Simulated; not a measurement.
# V_Rb in Rb2Ni3S4 (Fmmm), charge +1, part 3 of 4

One charge state (+1) of a vacancy in Rb2Ni3S4 (Fmmm), run in a cell of 36 host atoms with 1 Rb taken out.

Plane-wave PAW DFT, PBEsol; relaxation and single points of a defect supercell at fixed charge in a uniform background.

So far: The structure; Relaxation, PBEsol; Relaxation.

## (4) Levels and charges at this geometry

Level of this step: plane-wave PAW DFT, PBEsol; single point of a charged defect supercell on the structure relaxed with PBEsol.

This run also reports how far each state near the gap is spread, and the spin density at the nuclei.

Contents of qp1_M2.point/input.yaml:

```yaml
crystal:
  checkpoint: "../qp1_M2.relax_smeared.run"
  host: checkpoint
total_charge: 1
basis:
  ecutwfc: 420
  xc_grid: 2
hamiltonian:
  xc: pbesol
kpoints:
  mp_grid: { grid: [1, 1, 1] }
magnetization:
  spin_polarized: true
  initial_magnetization: 2
  spin_locking: { lock_magnetization: hard }
scf:
  occupations: { method: fermi_dirac, width: 0.01 }
  max_iter: 100
output:
  forces: true
  eigenvalues: true
  charged_corrections:
    epsilon: [8.51, 8.48, 4.74]
    static_epsilon: [11.03, 10.99, 8.53]
    defect_position: [0.331068, 0.331068, 0.32427]
  eigenstates: { localisation: true }
  populations: true
  efg: {}
checkpoint:
  read: "../qp1_M2.relax_smeared.run"
  write: "../qp1_M2.point.run"
  compress: false
  write_wavefunctions: false
  write_every: 100000
```

On the command line:

```sh
$ dft run input.yaml --threads 4 --pin off --max-ram 6594MiB --backend cpu --events-out ev --progress --plain --runs-dir out
```

Numbers of over 12 decimals in the logs are rounded to 6 here.

What it wrote:

```text
[...]
crystal.checkpoint: the structure is that of <dir>, a `relax` run, at its step 11: its result, under pbesol at a charge of 1 e; 35 atoms read, 0 with a starting moment; crystal.structure_sha256 for this input is
Rb: output.efg is read without spin–orbit coupling, which moves field gradients at and beside such atoms by some per cent and up to a factor of two; PAW files take it under magnetization.noncollinear and magnetization.spin_orbit
[...]
Crystal: 35 atoms, lattice volume = 779.007 Å³
Basis set: ecut = 420 eV, 15247 PW (Γ), exchange–correlation on 160×160×100 points (8 copies of the dense FFT grid, shifted against one another)
Bands: 226, of which v1, the nominal top of the filled ones, is band 187 counted from 1 (186 counted from 0)
Symmetry: 1 space group operations
[...]
k-points: 1
[...]
Stability of the state it starts from, as read at its close in the collinear treatment: not read negative (Ritz values of 1 − χ₀K, real part plus size of imaginary part, from 1.0 to 1.2, by its mixing steps under no symmetry); [...]
[...]
SCF iter   1: F=—  HF=-106368.726635 eV  |F-HF|=—  |Δ(HF+E_count)|=         —  Δρ=3.94e-7 (↑9.94e-8 ↓3.94e-7)  dr2=1.96e-9  dr2_m=2.41e-10  M=2.000 μB ∫|m|=2.219 μB  β_m=0.30  ethr=1.65e-12  ⟨swp⟩=5.5  Hψ=1159  notcnv=0
[...]
SCF iter   2: F=-106368.726635 eV  HF=-106368.726635 eV  |F-HF|=7.26e-9  |Δ(HF+E_count)|=  2.76e-10  Δρ=7.53e-7 (↑2.43e-7 ↓7.53e-7)  dr2=7.67e-9  dr2_m=5.50e-10  M=2.000 μB ∫|m|=2.219 μB  ethr=1.00e-12  ⟨swp⟩=2.0  Hψ=814  notcnv=0
SCF 1 converged in 2 iterations: F = -106368.726635 eV  dr2 = 7.67e-9
[...]
SCF converged after 2 iterations
[...]
Magnetization: 2.0000 μB (188.0000 up, 186.0000 down)
Absolute magnetization: 2.2167 μB (∫|ρ↑−ρ↓|, with the PAW one-centre terms)
[...]
Per-site moments (μB) at R_I (Å): [(0.000774509, 1.362821), (0.198967, 0.895411), (0.087941, 0.897940), [... 32 left out ...]
Free energy (F): -106368.726635 eV
[...]
Internal energy: -106368.725980 eV  (E = F + TS)
E sigma→0 (E₀):  -106368.726308 eV
Entropy (-TS):   -0.000655 eV (-0.019 meV/atom)
Fermi energy:    6.859475 (↑ 7.335528, ↓ 6.859439) eV
[...]
--- Forces (eV/Å), atoms counted from 1 ---
  atom   1  Rb     0.00096568    -0.00037877    -0.00006077
  atom   2  Ni     0.00197117    -0.00045792    -0.00151881
  atom   3  Ni     0.00520982    -0.00090383    -0.00083675
  [... 1 atom left out ...]
  atom   5  S     -0.00170525     0.00132926    -0.00193628
  [... 1 atom left out ...]
  atom   7  S     -0.00010317     0.00063742    -0.00100790
  [... 4 atoms left out ...]
  atom  12  Ni    -0.00161195    -0.00530806     0.00220979
  [... 1 atom left out ...]
  atom  14  S     -0.00077443     0.00124990     0.00230348
  [... 1 atom left out ...]
  atom  16  S     -0.00033370     0.00246414     0.00047850
  [... 6 atoms left out ...]
  atom  23  S      0.00059237     0.00147467    -0.00040487
  [... 1 atom left out ...]
  atom  25  S     -0.00031095    -0.00172232    -0.00067405
  [... 1 atom left out ...]
  atom  27  Rb    -0.00006914     0.00058143     0.00043717
  [... 8 atoms left out ...]
  max |Σ_I F_I| component: 1.21e-5 eV/Å
--- PAW observables at the nuclei: V_zz in 10²¹ V/m², potentials from the cell's mean, atoms counted from 1 ---
  atom   1  Rb V_zz =    -1.932093   η = 0.6577   by run symmetry: allowed
            electrostatic potential = -5306.214607 V   contact ρ = 361342.406676 e/Å³   contact ρ_s (e/Å³): all electrons -0.035874, valence -0.035798
  [... 2 lines on atoms farther from the defect left out ...]
  atom   3  Ni V_zz =    -8.936733   η = 0.2704   by run symmetry: allowed
[...]
atom   5  S  V_zz =    -2.744459   η = 0.2681   by run symmetry: allowed
[...]
atom   7  S  V_zz =    -2.834002   η = 0.2845   by run symmetry: allowed
[...]
atom  12  Ni V_zz =    -8.839926   η = 0.3166   by run symmetry: allowed
[...]
atom  14  S  V_zz =    -3.422651   η = 0.6186   by run symmetry: allowed
[...]
atom  16  S  V_zz =    -3.282047   η = 0.7417   by run symmetry: allowed
[...]
atom  23  S  V_zz =    -2.914564   η = 0.7976   by run symmetry: allowed
[...]
atom  25  S  V_zz =    -3.158780   η = 0.6903   by run symmetry: allowed
[...]
atom  27  Rb V_zz =    +2.112812   η = 0.5003   by run symmetry: allowed
[...]
F Makov-Payne    = n/a  (the rows are of the electrons' constant alone; dft place-levels tells what screens the charge)
[...]
--- Band table (eV) ---
[...]
--- Löwdin populations: 35 sites ---
  site symbol       q [e]    m [muB]
     0     Rb      8.2618    -0.0015
     1     Ni     17.4548     0.1887
     2     Ni     17.4852     0.0851
  [... 1 atom left out ...]
     4      S      6.4342     0.0177
  [... 1 atom left out ...]
     6      S      6.4288     0.0241
  [... 4 atoms left out ...]
    11     Ni     17.4907     0.0789
  [... 1 atom left out ...]
    13      S      6.4063     0.0585
  [... 1 atom left out ...]
    15      S      6.4140     0.0529
  [... 6 atoms left out ...]
    22      S      6.4050     0.0514
  [... 1 atom left out ...]
    24      S      6.3976     0.0565
  [... 1 atom left out ...]
    26     Rb      8.2434    -0.0005
  [... 8 atoms left out ...]
  spilling = 0.009005 (of n_electrons = 374.000000)
```

The job ended after 12 s (4 threads of Arm Neoverse V2, shared host; peak memory 1.3 GiB).

States next to the filling edge at the first k-point, on the run's own zero (eigenstates.tsv). The participation number counts the atoms that a state is spread over, of 35; bands count from 0.

| spin | band | energy (eV) | occupation | participation | largest share on | share |
| --- | --- | --- | --- | --- | --- | --- |
| down | 180 | 6.610 | 1.00 | 10.0 | Ni22 | 0.14 |
| down | 181 | 6.639 | 1.00 | 9.3 | Ni20 | 0.20 |
| down | 182 | 6.699 | 1.00 | 10.1 | Ni30 | 0.22 |
| down | 183 | 6.759 | 1.00 | 11.9 | Ni29 | 0.14 |
| down | 184 | 6.770 | 1.00 | 11.0 | Ni11 | 0.19 |
| down | 185 | 6.806 | 0.99 | 12.4 | Ni12 | 0.16 |
| down | 186 | 6.912 | 0.01 | 20.4 | Ni29 | 0.09 |
| down | 187 | 6.963 | 0.00 | 18.1 | Ni2 | 0.13 |
| down | 188 | 7.983 | 0.00 | 21.1 | Ni13 | 0.10 |
| down | 189 | 8.017 | 0.00 | 21.3 | Ni21 | 0.12 |
| down | 190 | 8.076 | 0.00 | 23.0 | Ni30 | 0.08 |
| up | 182 | 6.579 | 1.00 | 11.3 | Ni30 | 0.20 |
| up | 183 | 6.624 | 1.00 | 12.0 | Ni30 | 0.16 |
| up | 184 | 6.642 | 1.00 | 11.4 | Ni11 | 0.19 |
| up | 185 | 6.656 | 1.00 | 12.1 | Ni3 | 0.16 |
| up | 186 | 6.719 | 1.00 | 20.0 | Ni12 | 0.11 |
| up | 187 | 6.757 | 1.00 | 20.4 | Ni11 | 0.09 |
| up | 188 | 7.914 | 0.00 | 19.1 | Ni13 | 0.12 |
| up | 189 | 7.947 | 0.00 | 16.7 | Ni21 | 0.16 |
| up | 190 | 7.984 | 0.00 | 20.6 | Ni30 | 0.10 |
| up | 191 | 8.111 | 0.00 | 17.1 | Ni4 | 0.13 |
| up | 192 | 8.167 | 0.00 | 19.8 | Ni3 | 0.13 |

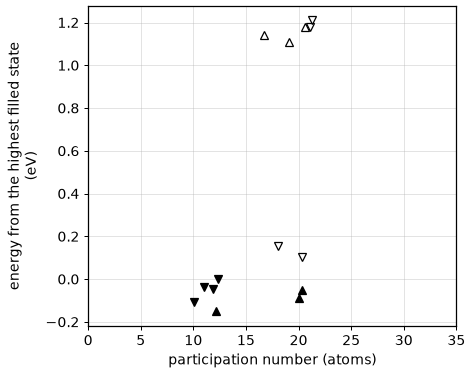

States next to the filling edge at the first k-point: energy against spread. Filled marks are occupied, open marks empty; triangles up and down are the spins.

Under PBEsol at the zone centre alone, the highest filled state is spin down, spread over 12 of 35 atoms, and the lowest empty one, 0.11 eV above it, is spin down, spread over 20 of 35 atoms.

Löwdin populations of the atoms near the centre, and their excess over far atoms of the same element, which can also hold differences between inequivalent host sites (the log counts sites from 0):

| atom | distance from the centre (Å) | electrons | excess |
| --- | --- | --- | --- |
| S7 | 3.34 | 6.429 | -0.024 |
| S5 | 3.36 | 6.434 | -0.018 |
| S14 | 3.41 | 6.406 | -0.046 |
| S23 | 3.41 | 6.405 | -0.047 |
| S25 | 3.42 | 6.398 | -0.055 |
| S16 | 3.43 | 6.414 | -0.038 |
| Rb27 | 3.46 | 8.243 | -0.016 |
| Ni12 | 3.58 | 17.491 | -0.004 |

The largest moments in the atoms' spheres: Ni2 0.20, Ni29 0.18, Ni13 0.12, Ni21 0.12, Ni31 0.12, Ni22 0.11 μB.

Contact couplings A = (2/3) μ0 ge μB gN μN ρs / (2S h), for each element's most abundant magnetic isotope:

| atom | isotope | distance from the centre (Å) | contact spin density (e/Å³) | A (MHz) |
| --- | --- | --- | --- | --- |
| Ni2 | 61Ni | 3.74 | -0.274 | 8.1 |
| Ni29 | 61Ni | 3.70 | -0.256 | 7.6 |
| Ni31 | 61Ni | 5.45 | -0.141 | 4.2 |
| Ni22 | 61Ni | 3.61 | -0.134 | 4.0 |
| Ni21 | 61Ni | 5.45 | 0.132 | -3.9 |
| S35 | 33S | 5.43 | 0.150 | 3.8 |
| Ni4 | 61Ni | 3.63 | -0.126 | 3.7 |
| Ni20 | 61Ni | 5.36 | -0.126 | 3.7 |
| Ni30 | 61Ni | 5.44 | 0.125 | -3.7 |
| Ni13 | 61Ni | 5.44 | -0.123 | 3.6 |

## (5) A variation

The same structure is run with another model, to see what that does to the forces and levels; the change is named below.

Contents of qp1_M2.try0/input.yaml:

```yaml
crystal:
  lattice:
    - [5.80957723, 9.85277323, 0.0]
    - [5.80957723, -9.85277323, 0.0]
    - [-2.90478861, 0.0, -6.80468821]
  atoms:
    - { symbol: Rb, position: [0.18173508, 0.18306248, 0.66303271] }
    - { symbol: Ni, position: [-0.01313324, -0.01161398, -0.00220657] }
    - { symbol: Ni, position: [0.24781523, -0.00026033, -0.00045279] }
    - { symbol: Ni, position: [-0.00435719, 0.25148087, -0.00010501] }
    - { symbol: S, position: [0.13567942, 0.46911898, 0.21128866] }
[... 1 atom line left out ...]
    - { symbol: S, position: [0.46533643, 0.13449865, 0.21053538] }
[... 4 atom lines left out ...]
    - { symbol: Ni, position: [0.25105827, 0.50257808, 0.00488832] }
[... 1 atom line left out ...]
    - { symbol: S, position: [0.1338467, 0.9694225, 0.20665412] }
[... 1 atom line left out ...]
    - { symbol: S, position: [0.46879434, 0.63775167, 0.21156901] }
[... 5 atom lines left out ...]
    - { symbol: Ni, position: [0.50505858, 0.2495178, 0.00456636] }
    - { symbol: S, position: [0.63550027, 0.46780767, 0.21023045] }
[... 1 atom line left out ...]
    - { symbol: S, position: [0.96798581, 0.13620608, 0.20547789] }
[... 1 atom line left out ...]
    - { symbol: Rb, position: [0.63972361, 0.64017859, 0.64448095] }
[... 7 atom lines left out ...]
    - { symbol: S, position: [0.86313261, 0.53265419, 0.79252079] }
  host:
    repeats: [2, 2, 1]
    atoms:
      - { symbol: Rb, position: [0.34094938, 0.34094938, 0.68189876] }
      - { symbol: Rb, position: [0.65905062, 0.65905062, 0.31810124] }
      # ... 7 more atoms of the perfect host
total_charge: 1
basis:
  ecutwfc: 420
  xc_grid: 2
hamiltonian:
  xc: pbesol
  hubbard: { sites: [{ species: Ni, l: d, u_eff: 5.0 }], double_counting: fll }
kpoints:
  mp_grid: { grid: [1, 1, 1] }
magnetization:
  spin_polarized: true
  initial_magnetization: 2
  spin_locking: { lock_magnetization: hard }
scf:
  occupations: { method: tetrahedron_uncorrected }
  max_iter: 100
output:
  forces: true
  eigenvalues: true
  charged_corrections:
    epsilon: [8.51, 8.48, 4.74]
    static_epsilon: [11.03, 10.99, 8.53]
    defect_position: [0.331068, 0.331068, 0.32427]
```

What it wrote:

```text
[...]
Warning: scf.occupations.method: one k-point leaves the tetrahedra no width, so the bands are filled by fermi_dirac at 0.0002 eV. [...]
Rb: projections on atomic orbitals take those of the free atom [Ar 3d10] 4s2 4p6 5s1, of charge +0.00 (hamiltonian.pseudopotentials.projection_atoms); the dataset's partial waves leave at most 2.5e-6 of an orbital's norm unspanned inside its sphere
Ni: projections on atomic orbitals take those of the free atom [Ne] 3s2 3p6 3d8 4s2, of charge +0.00 (hamiltonian.pseudopotentials.projection_atoms); the dataset's partial waves leave at most 1.6e-6 of an orbital's norm unspanned inside its sphere
S: projections on atomic orbitals take those of the free atom [Ne] 3s2 3p4, of charge +0.00 (hamiltonian.pseudopotentials.projection_atoms); the dataset's partial waves leave at most 1.6e-7 of an orbital's norm unspanned inside its sphere
[...]
Crystal: 35 atoms, lattice volume = 779.007 Å³
Basis set: ecut = 420 eV, 15247 PW (Γ), exchange–correlation on 160×160×100 points (8 copies of the dense FFT grid, shifted against one another)
Bands: 226, of which v1, the nominal top of the filled ones, is band 187 counted from 1 (186 counted from 0)
Symmetry: 1 space group operations
[...]
k-points: 1
[...]
Starting moments: Σ|m| = 2 μB on 35 of 35 sites
[...]
SCF iter   1: F=—  HF=-106373.501886 eV  |F-HF|=—  |Δ(HF+E_count)|=         —  Δρ=9.15e-2 (↑8.57e-2 ↓9.15e-2)  dr2=2.37e2  dr2_m=9.04e-2  M=2.000 μB ∫|m|=2.025 μB  β_m=0.30  ethr=3.10e-3  ⟨swp⟩=5.0  Hψ=1600  notcnv=0  defer=46
[...]
SCF iter  58: F=-106344.216256 eV  HF=-106344.216256 eV  |F-HF|=3.95e-8  |Δ(HF+E_count)|=   1.72e-9  Δρ=2.04e-6 (↑5.48e-7 ↓2.04e-6)  dr2=4.68e-8  dr2_m=5.00e-9  M=2.000 μB ∫|m|=2.380 μB  ethr=2.30e-12  ⟨swp⟩=9.0  Hψ=2266  notcnv=0
SCF 1 converged in 58 iterations: F = -106344.216256 eV  dr2 = 4.68e-8
[...]
SCF converged after 58 iterations
[...]
Magnetization: 2.0000 μB (188.0000 up, 186.0000 down)
Absolute magnetization: 2.3969 μB (∫|ρ↑−ρ↓|, with the PAW one-centre terms)
[...]
Per-site moments (μB) at R_I (Å): [(0.00109037, 1.362821), (0.712083, 0.895411), (0.00148681, 0.897940), [... 32 left out ...]
Free energy (F): -106344.216256 eV
[...]
Internal energy: -106344.216256 eV  (E = F + TS)
E sigma→0 (E₀):  -106344.216256 eV
Fermi energy:    6.440846 (↑ 6.819301, ↓ 6.433550) eV
[...]
--- Forces (eV/Å), atoms counted from 1 ---
  atom   1  Rb     0.00484307     0.00344661     0.04269938
  atom   2  Ni     0.32185491    -0.07307292    -0.02579637
  atom   3  Ni    -0.05728097    -0.03397457     0.03191782
  [... 1 atom left out ...]
  atom   5  S     -0.06380263    -0.02395831    -0.12851787
  [... 1 atom left out ...]
  atom   7  S      0.09202727     0.03513520    -0.15648409
  [... 4 atoms left out ...]
  atom  12  Ni     0.07322772     0.02515623     0.01430371
  [... 1 atom left out ...]
  atom  14  S     -0.06249759     0.03784101    -0.35486226
  [... 1 atom left out ...]
  atom  16  S      0.08444504    -0.06661459    -0.41099205
  [... 6 atoms left out ...]
  atom  23  S      0.07773939     0.12597603    -0.40873327
  [... 1 atom left out ...]
  atom  25  S     -0.06024154    -0.08139644    -0.37535992
  [... 1 atom left out ...]
  atom  27  Rb    -0.00011752    -0.00147652     0.06644131
  [... 8 atoms left out ...]
  max |Σ_I F_I| component: 3.96e-5 eV/Å
[...]
--- Band table (eV) ---
[...]
Occupation matrices written to <dir>
```

Run time: 70 s. Hardware: 4 threads; peak memory 1.4 GiB; 4.5 min of CPU time.

Reading the cycles: dr2 is the Hartree energy of the density residual (eV), the measure of convergence; HF is the Harris–Foulkes estimate of the energy, which meets the free energy F at convergence.

The change under test: scf.occupations.width = null (was 0.01), scf.occupations.method = "tetrahedron_uncorrected" (was "fermi_dirac") and hamiltonian.hubbard. Keys that steer the run, such as step limits, occupations and the start, can differ too, as the input shows.

With another functional, other potentials or another cell content the total energies don't compare. The largest force component is 0.411 eV/Å.

(Continued in part 4 of 4.)

[Logs are printed without paths, hosts, clocks, repeated set-up lines and the standing remarks that a program may print on its own settings, such as how far it seeks lower states.]

[Hosts, paths, dates, database ids (printed as entryN), source tags and the programs' standing remarks are cut or masked in the printed files.]

[A defect's name tells the site on which it was built; relaxed atoms can leave that site.]

[For some hosts the program warned that the k-mesh of the response run may be too coarse for force constants and the static dielectric constant; such warnings are not shown here.]
